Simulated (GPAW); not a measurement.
The O K edge of atom 2 in LiMoO2 (R-3m), with 3 Li at 2.05 Å and 3 Mo at 2.12 Å (distorted octahedral, site symmetry 3m), was computed in 3 ways: excited-electron core hole (neutral cell), half core hole and no core hole. Program and functional: GPAW, LDA, Gaussian full width 0.9 eV up to 4 eV, rising linearly to 3.5 eV at 25 eV; cells of 4 and 28 atoms (the run without a hole in the smaller).

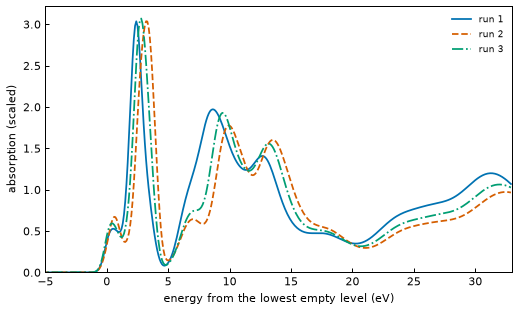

Each run is counted from its own lowest empty level or Fermi level and scaled to a mean of 1 over its first 20 eV.

Which run is which?

Run 1: excited-electron core hole (neutral cell) (area from −2 to 6 eV 5.7, main maxima 2.4 eV (3.04), 8.6 eV (1.97) and 12.7 eV (1.41)). Run 2: no core hole (area from −2 to 6 eV 6.4, main maxima 0.6 eV (0.67), 3.2 eV (3.04), 9.9 eV (1.78) and 13.5 eV (1.60)). Run 3: half core hole (area from −2 to 6 eV 6.2, main maxima 0.4 eV (0.59), 2.8 eV (3.07), 9.4 eV (1.93) and 13.2 eV (1.56)). With each curve scaled to its own mean, the area from −2 to 6 eV with the hole is 5.7 against 6.4, and the centre of weight from −1 to 20 eV moves by -0.5 eV (first and strongest maxima below 20 eV: 0.6 eV (0.67), 3.2 eV (3.04), 9.9 eV (1.78) and 13.5 eV (1.60) without the hole, 2.4 eV (3.04), 8.6 eV (1.97) and 12.7 eV (1.41) with it): the near-edge weight falls against the higher-lying part.

Measured cost of this study's runs, whether or not they are used above (GPAW, LDA, LiMoO2, cutoff 500 eV), all on 4 MPI ranks of Intel Xeon 6975P-C (Granite Rapids), shared host:

| run | atoms | k-mesh | spectrum's k-mesh | empty bands | core hole | wall time |
| --- | --- | --- | --- | --- | --- | --- |
| SCF | 4 | 10×10×10 | – | – | – | 37 s |
| core-level spectrum | 4 | 14×14×14 | 9×9×9 | 30 | – | 2.7 min |
| core-level spectrum | 28 | 3×3×3 | 4×4×4 | 186 | XCH | 5.2 min |
| core-level spectrum | 28 | 3×3×3 | 4×4×4 | 186 | HCH | 5.3 min |

[Hosts, paths, dates, database ids (printed as entryN), source tags and the programs' standing remarks are cut or masked in the printed files.]

[Lists of maxima count a maximum above −3 eV only where it reaches 4 % of the highest in the window and stands out from its surroundings by 2 % of it (1.5 % where it reaches 55 %); shoulders and weaker maxima are passed over, and of the rest the first, up to two pre-edge ones and the few strongest are named.]
